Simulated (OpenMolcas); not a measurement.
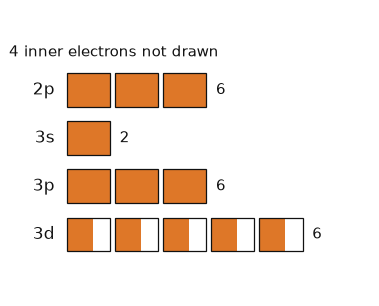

The outer shells of the leading configuration of the lowest level: a box for each of the 2l + 1 orbitals, shaded by the share of the shell that is filled, with the electron count at the right.

**Multiconfigurational calculation for Co³⁺ (part 1 of 2)**

- system: Co³⁺, among 4 point charges of −2 e at 2.32 Å, tetrahedron (Td), whose field is part of the energies.
- method: state-averaged CASSCF, active space 6 electrons in the shell 3d, basis ANO-RCC-VTZP, DKH2 scalar Hamiltonian, spin-orbit coupling by RASSI with atomic mean-field integrals (OpenMolcas)

### Log (extracts)
```
--- SEWARD ---
Basis set label: CO.ANO-RCC...6S5P3D2F1G.

      Electronic valence basis set:
      ------------------
      Associated Effective Charge  27.000000 au
      Associated Actual Charge     27.000000 au
      Nuclear Model: Point charge

      Shell  nPrim  nBasis  Cartesian Spherical Contaminant
         s      21       6        X
         p      15       5        X
         d      10       3                 X
         f       6       2                 X
         g       4       1                 X
                  Relativistic Douglas-Kroll-Hess integrals:
                    - DKH order of Hamiltonian: 2
                    - DKH order of Properties : 0
                  Atomic mean-field integrals
--- RASSCF ---
Wave function specifications:
      -----------------------------

      Number of closed shell electrons          18
      Number of electrons in active shells       6
      Max number of holes in RAS1 space          0
      Max nr of electrons in RAS3 space          0
      Number of inactive orbitals                9
      Number of active orbitals                  5
      Number of secondary orbitals              45
      Spin quantum number                      2.0
      State symmetry                             1
Orbital specifications:
      -----------------------

      Symmetry species                           1
                                                 a
      Frozen orbitals                            0
      Inactive orbitals                          9
      Active orbitals                            5
      RAS1 orbitals                              0
      RAS2 orbitals                              5
      RAS3 orbitals                              0
      Secondary orbitals                        45
      Deleted orbitals                           0
      Number of basis functions                 59
      Number of CSFs                             5
      Number of root(s) required                 5
      Iter CI   SX   CI       RASSCF       Energy    max ROT     max BLB   max BLB  Level Ln srch  Step   QN
          iter iter root      energy       change     param      element    value   shift minimum  type update
 Nr of preliminary CI iterations:   1
      Total energies have been shifted. Add                -1000.00 au
        1   1   11    0  -394.98027879    0.00E+00  -1.67E-01*  11  28 1  4.83E-01*  0.00   0.00    SX    NO
        2   1   12    0  -395.25835615   -2.78E-01*  6.49E-02    8  22 1  3.59E-01*  0.07   0.00    SX    NO
        3   1   12    0  -395.29644495   -3.81E-02* -5.07E-02    9  23 1 -1.68E-01*  0.00   0.00    SX    NO
        4   1   12    0  -395.31001233   -1.36E-02*  3.57E-02    9  23 1  1.26E-01*  0.00   0.00    SX    NO
        5   1   12    0  -395.31537867   -5.37E-03*  1.41E-02    9  23 1 -8.82E-02*  0.00   0.58    LS   YES
        6   1   10    0  -395.32180329   -6.42E-03* -1.48E-03   14  31 1  4.57E-03*  0.00   1.07    QN   YES
        7   1    8    0  -395.32183752   -3.42E-05* -1.49E-04    9  23 1  4.54E-04*  0.00   0.98    QN   YES
        8   1    7    0  -395.32183772   -2.00E-07*  2.78E-05    8  22 1  8.34E-05   0.00   0.90    QN   YES
        9   1    5    0  -395.32183773   -9.98E-09  -1.03E-06   12  29 1  2.79E-06   0.00   1.01    QN   YES
      Convergence after  9 iterations
       10   1    5    0  -395.32183773   -2.18E-11  -1.03E-06    7  11 1  4.71E-07   0.00   1.01    QN   YES
      Natural orbitals and occupation numbers for root  1
      sym 1:   1.000000   1.000000   1.000000   2.000000   1.000000
      Natural orbitals and occupation numbers for root  2
      sym 1:   1.000000   1.000000   2.000000   1.000000   1.000000
      Natural orbitals and occupation numbers for root  3
      sym 1:   1.000000   1.000000   1.000000   2.000000   1.000000
::    RASSCF root number  1 Total energy:  -1395.32379424
::    RASSCF root number  2 Total energy:  -1395.32379424
::    RASSCF root number  3 Total energy:  -1395.32053339
::    RASSCF root number  4 Total energy:  -1395.32053339
::    RASSCF root number  5 Total energy:  -1395.32053339
--- RASSCF ---
Wave function specifications:
      -----------------------------

      Number of closed shell electrons          18
      Number of electrons in active shells       6
      Max number of holes in RAS1 space          0
      Max nr of electrons in RAS3 space          0
      Number of inactive orbitals                9
      Number of active orbitals                  5
      Number of secondary orbitals              45
      Spin quantum number                      1.0
      State symmetry                             1
Orbital specifications:
      -----------------------

      Symmetry species                           1
                                                 a
      Frozen orbitals                            0
      Inactive orbitals                          9
      Active orbitals                            5
      RAS1 orbitals                              0
      RAS2 orbitals                              5
      RAS3 orbitals                              0
      Secondary orbitals                        45
      Deleted orbitals                           0
      Number of basis functions                 59
      Number of CSFs                            45
      Number of root(s) required                45
      Iter CI   SX   CI       RASSCF       Energy    max ROT     max BLB   max BLB  Level Ln srch  Step   QN
          iter iter root      energy       change     param      element    value   shift minimum  type update
 Nr of preliminary CI iterations:   1
      Total energies have been shifted. Add                -1000.00 au
        1   1   10    0  -395.14267417    0.00E+00   9.69E-03   10  27 1 -2.13E-02*  0.00   0.00    SX    NO
        2   1   11    0  -395.14322119   -5.47E-04* -5.02E-03    7  21 1 -2.08E-02*  0.00   0.00    SX    NO
        3   1   11    0  -395.14335030   -1.29E-04* -3.99E-03    7  21 1  1.25E-02*  0.00   0.00    SX    NO
        4   1   10    0  -395.14341605   -6.58E-05* -2.91E-03    7  21 1 -9.67E-03*  0.00   0.00    SX    NO
        5   1   10    0  -395.14345255   -3.65E-05* -1.23E-03    7  21 1  7.10E-03*  0.00   0.57    LS   YES
        6   1    5    0  -395.14349644   -4.39E-05*  9.46E-06   10  27 1 -3.43E-05   0.00   1.01    QN   YES
        7   1    4    0  -395.14349644   -2.20E-09   6.91E-07    7  21 1 -4.04E-06   0.00   1.04    QN   YES
      Convergence after  7 iterations
        8   1    4    0  -395.14349644   -1.43E-11   6.91E-07    7  21 1 -5.97E-07   0.00   1.04    QN   YES
      Natural orbitals and occupation numbers for root  1
      sym 1:   0.826929   1.548998   1.025911   1.028571   1.569591
      Natural orbitals and occupation numbers for root  2
      sym 1:   0.827131   1.547839   1.025727   1.028644   1.570661
      Natural orbitals and occupation numbers for root  3
      sym 1:   1.026357   1.576846   0.828877   1.027008   1.540912
::    RASSCF root number  1 Total energy:  -1395.20745277
::    RASSCF root number  2 Total energy:  -1395.20745277
::    RASSCF root number  3 Total energy:  -1395.20745277
::    RASSCF root number  4 Total energy:  -1395.20684271
::    RASSCF root number  5 Total energy:  -1395.20684271
::    RASSCF root number  6 Total energy:  -1395.20494484
::    RASSCF root number  7 Total energy:  -1395.20494484
::    RASSCF root number  8 Total energy:  -1395.20494484
::    RASSCF root number  9 Total energy:  -1395.20424108
::    RASSCF root number 10 Total energy:  -1395.20424108
::    RASSCF root number 11 Total energy:  -1395.20424108
::    RASSCF root number 12 Total energy:  -1395.19280147
::    RASSCF root number 13 Total energy:  -1395.19280147
::    RASSCF root number 14 Total energy:  -1395.19280147
::    RASSCF root number 15 Total energy:  -1395.18934670
::    RASSCF root number 16 Total energy:  -1395.18846245
::    RASSCF root number 17 Total energy:  -1395.18846245
::    RASSCF root number 18 Total energy:  -1395.18846245
::    RASSCF root number 19 Total energy:  -1395.18698156
::    RASSCF root number 20 Total energy:  -1395.18698156
::    RASSCF root number 21 Total energy:  -1395.18698156
::    RASSCF root number 22 Total energy:  -1395.17665913
::    RASSCF root number 23 Total energy:  -1395.17564454
::    RASSCF root number 24 Total energy:  -1395.17564454
::    RASSCF root number 25 Total energy:  -1395.17564454
::    RASSCF root number 26 Total energy:  -1395.17524305
::    RASSCF root number 27 Total energy:  -1395.17524305
::    RASSCF root number 28 Total energy:  -1395.17335485
::    RASSCF root number 29 Total energy:  -1395.17335485
::    RASSCF root number 30 Total energy:  -1395.17335485
--- RASSCF ---
Wave function specifications:
      -----------------------------

      Number of closed shell electrons          18
      Number of electrons in active shells       6
      Max number of holes in RAS1 space          0
      Max nr of electrons in RAS3 space          0
      Number of inactive orbitals                9
      Number of active orbitals                  5
      Number of secondary orbitals              45
      Spin quantum number                      0.0
      State symmetry                             1
Orbital specifications:
      -----------------------

      Symmetry species                           1
                                                 a
      Frozen orbitals                            0
      Inactive orbitals                          9
      Active orbitals                            5
      RAS1 orbitals                              0
      RAS2 orbitals                              5
      RAS3 orbitals                              0
      Secondary orbitals                        45
      Deleted orbitals                           0
      Number of basis functions                 59
      Number of CSFs                            50
      Number of root(s) required                50
      Iter CI   SX   CI       RASSCF       Energy    max ROT     max BLB   max BLB  Level Ln srch  Step   QN
          iter iter root      energy       change     param      element    value   shift minimum  type update
 Nr of preliminary CI iterations:   1
      Total energies have been shifted. Add                -1000.00 au
        1   1   10    0  -395.05473532    0.00E+00  -4.82E-03   10  27 1 -1.06E-02*  0.00   0.00    SX    NO
        2   1   10    0  -395.05487021   -1.35E-04*  2.53E-03    7  21 1 -1.06E-02*  0.00   0.00    SX    NO
        3   1   10    0  -395.05490195   -3.17E-05*  2.02E-03    7  21 1  6.38E-03*  0.00   0.00    SX    NO
        4   1   10    0  -395.05491843   -1.65E-05* -1.48E-03    7  21 1 -4.95E-03*  0.00   0.00    SX    NO
        5   1    9    0  -395.05492758   -9.15E-06* -6.29E-04    7  21 1  3.65E-03*  0.00   0.57    LS   YES
        6   1    4    0  -395.05493883   -1.13E-05*  3.32E-06   10  27 1 -1.09E-05   0.00   1.00    QN   YES
        7   1    3    0  -395.05493884   -2.98E-10   3.60E-07    7  21 1 -2.44E-06   0.00   1.11    QN   YES
      Convergence after  7 iterations
        8   1    3    0  -395.05493884   -7.28E-12   3.60E-07    7  21 1 -2.61E-07   0.00   1.11    QN   YES
      Natural orbitals and occupation numbers for root  1
      sym 1:   0.754008   1.722480   0.974795   1.487126   1.061591
      Natural orbitals and occupation numbers for root  2
      sym 1:   1.106255   1.722480   0.885468   1.487126   0.798672
      Natural orbitals and occupation numbers for root  3
      sym 1:   0.852538   1.952907   1.026053   0.969193   1.199310
::    RASSCF root number  1 Total energy:  -1395.14984745
::    RASSCF root number  2 Total energy:  -1395.14984745
::    RASSCF root number  3 Total energy:  -1395.14959849
::    RASSCF root number  4 Total energy:  -1395.14959849
::    RASSCF root number  5 Total energy:  -1395.14959849
::    RASSCF root number  6 Total energy:  -1395.14883895
::    RASSCF root number  7 Total energy:  -1395.14675594
::    RASSCF root number  8 Total energy:  -1395.14675594
::    RASSCF root number  9 Total energy:  -1395.14675594
::    RASSCF root number 10 Total energy:  -1395.14651958
::    RASSCF root number 11 Total energy:  -1395.14651958
::    RASSCF root number 12 Total energy:  -1395.14651958
::    RASSCF root number 13 Total energy:  -1395.14635031
::    RASSCF root number 14 Total energy:  -1395.14037350
::    RASSCF root number 15 Total energy:  -1395.14037350
::    RASSCF root number 16 Total energy:  -1395.14037350
::    RASSCF root number 17 Total energy:  -1395.13786756
::    RASSCF root number 18 Total energy:  -1395.13786756
::    RASSCF root number 19 Total energy:  -1395.13667628
::    RASSCF root number 20 Total energy:  -1395.13667628
::    RASSCF root number 21 Total energy:  -1395.13667628
::    RASSCF root number 22 Total energy:  -1395.13536122
::    RASSCF root number 23 Total energy:  -1395.10775400
::    RASSCF root number 24 Total energy:  -1395.09443280
::    RASSCF root number 25 Total energy:  -1395.09443280
::    RASSCF root number 26 Total energy:  -1395.09143966
::    RASSCF root number 27 Total energy:  -1395.09143966
::    RASSCF root number 28 Total energy:  -1395.09143966
::    RASSCF root number 29 Total energy:  -1395.05650055
::    RASSCF root number 30 Total energy:  -1395.05650055
--- RASSI ---
SPIN-FREE ENERGIES:
  (Shifted by EMIN (a.u.) =      -1395.3237942393)

 SF State       Relative EMIN(au)   Rel lowest level(eV)    D:o, cm**(-1)      L_eff

     1             0.0000000000        0.0000000000              0.0000         2.0
     2             0.0000000000        0.0000000000              0.0000         2.0
     3             0.0032608449        0.0887321109            715.6727         2.0
     4             0.0032608449        0.0887321109            715.6727         2.0
     5             0.0032608449        0.0887321109            715.6727         2.0
     6             0.1163414710        3.1658127032          25534.0015         5.0
     7             0.1163414710        3.1658127032          25534.0015         5.0
     8             0.1163414710        3.1658127032          25534.0015         5.0
     9             0.1169515289        3.1824132252          25667.8937         5.0
    10             0.1169515289        3.1824132252          25667.8937         5.0
    11             0.1188493981        3.2340568759          26084.4278         5.0
    12             0.1188493981        3.2340568759          26084.4278         5.0
    13             0.1188493981        3.2340568759          26084.4278         5.0
    14             0.1195531640        3.2532073226          26238.8866         5.0
    15             0.1195531640        3.2532073226          26238.8866         5.0
    16             0.1195531640        3.2532073226          26238.8866         5.0
    17             0.1309927724        3.5644949251          28749.5904         1.4
    18             0.1309927724        3.5644949251          28749.5904         1.4
    19             0.1309927724        3.5644949251          28749.5904         1.4
    20             0.1344475440        3.6585040498          29507.8252         3.0
    21             0.1353317922        3.6825656702          29701.8952         3.0
    22             0.1353317922        3.6825656702          29701.8952         3.0
    23             0.1353317922        3.6825656702          29701.8952         3.0
    24             0.1368126751        3.7228625459          30026.9114         2.9
    25             0.1368126751        3.7228625459          30026.9114         2.9
    26             0.1368126751        3.7228625459          30026.9114         2.9
    27             0.1471351068        4.0037502218          32292.4233         4.0
    28             0.1481496968        4.0313586217          32515.1001         4.0
    29             0.1481496968        4.0313586217          32515.1001         4.0
    30             0.1481496968        4.0313586217          32515.1001         4.0
    31             0.1485511931        4.0422838915          32603.2183         4.0
    32             0.1485511931        4.0422838915          32603.2183         4.0
    33             0.1504393875        4.0936642802          33017.6291         4.0
    34             0.1504393875        4.0936642802          33017.6291         4.0
    35             0.1504393875        4.0936642802          33017.6291         4.0
    51             0.1739467926        4.7333333584          38176.9082         6.0
    52             0.1739467926        4.7333333584          38176.9082         6.0
    53             0.1741957503        4.7401078430          38231.5481         6.0
    54             0.1741957503        4.7401078430          38231.5481         6.0
    55             0.1741957503        4.7401078430          38231.5481         6.0
Eigenvalues of complex Hamiltonian:
   -----------------------------------
  (Shifted by EMIN (a.u.) =      -1395.3237942393)

 SO State       Relative EMIN(au)   Rel lowest level(eV)    D:o, cm**(-1)     J-value

     1            -0.0021106218        0.0000000000              0.0000         3.1
     2            -0.0019226577        0.0051147644             41.2534         2.7
     3            -0.0019226577        0.0051147644             41.2534         2.9
     4            -0.0019226577        0.0051147644             41.2534         3.6
     5            -0.0017461278        0.0099183864             79.9972         2.8
     6            -0.0017461278        0.0099183864             79.9972         3.3
     7            -0.0012754283        0.0227267722            183.3038         3.2
     8            -0.0012754283        0.0227267722            183.3038         2.8
     9            -0.0012754283        0.0227267722            183.3038         2.8
    10            -0.0001240823        0.0540564935            435.9950         2.4
    11             0.0017396939        0.1047724262            845.0466         2.6
    12             0.0017396939        0.1047724262            845.0466         2.5
    13             0.0017396939        0.1047724262            845.0466         2.5
    14             0.0028714112        0.1355680242           1093.4299         2.9
    15             0.0028714112        0.1355680242           1093.4299         2.1
    16             0.0028714112        0.1355680242           1093.4299         2.1
    17             0.0038646494        0.1625954131           1311.4204         1.4
    18             0.0038646494        0.1625954131           1311.4204         2.1
    19             0.0047878630        0.1877173345           1514.0424         1.2
    20             0.0047878630        0.1877173345           1514.0424         1.9
    21             0.0047878630        0.1877173345           1514.0424         1.9
    22             0.0056489697        0.2111492402           1703.0335         1.1
    23             0.0056489697        0.2111492402           1703.0335         0.9
    24             0.0056489697        0.2111492402           1703.0335         0.9
    25             0.0062339152        0.2270664201           1831.4142         0.4
    26             0.1147718688        3.1805345958          25652.7415         4.8
    27             0.1150494254        3.1880872964          25713.6582         4.8
    28             0.1150494254        3.1880872964          25713.6582         4.6
    29             0.1150494254        3.1880872964          25713.6582         4.8
    30             0.1153889214        3.1973254532          25788.1689         5.5
    31             0.1153889214        3.1973254532          25788.1689         4.3
    32             0.1153889214        3.1973254532          25788.1689         4.3
    33             0.1164627440        3.2265456554          26023.8457         4.4
    34             0.1164627440        3.2265456553          26023.8457         3.3
    35             0.1167450943        3.2342287977          26085.8145         3.4
    36             0.1167450943        3.2342287977          26085.8145         4.3
    37             0.1167450943        3.2342287977          26085.8145         4.3
    38             0.1172303082        3.2474321419          26192.3066         4.8
    39             0.1173268276        3.2500585677          26213.4902         3.3
    40             0.1173268276        3.2500585677          26213.4902         3.9
    41             0.1173268276        3.2500585677          26213.4902         3.9
Weights of the five most important spin-orbit-free states for each spin-orbit state.
```

(Continued in part 2.) Outcome of the run: converged.

Run time: the OpenMolcas run behind this took 28 s (wall time) on one thread of Arm Neoverse V1. Command: `OMP_NUM_THREADS=1 MOLCAS_MEM=1689 MOLCAS_PROJECT=a pymolcas a.inp > a.log`. The host was shared, so the time is rough.
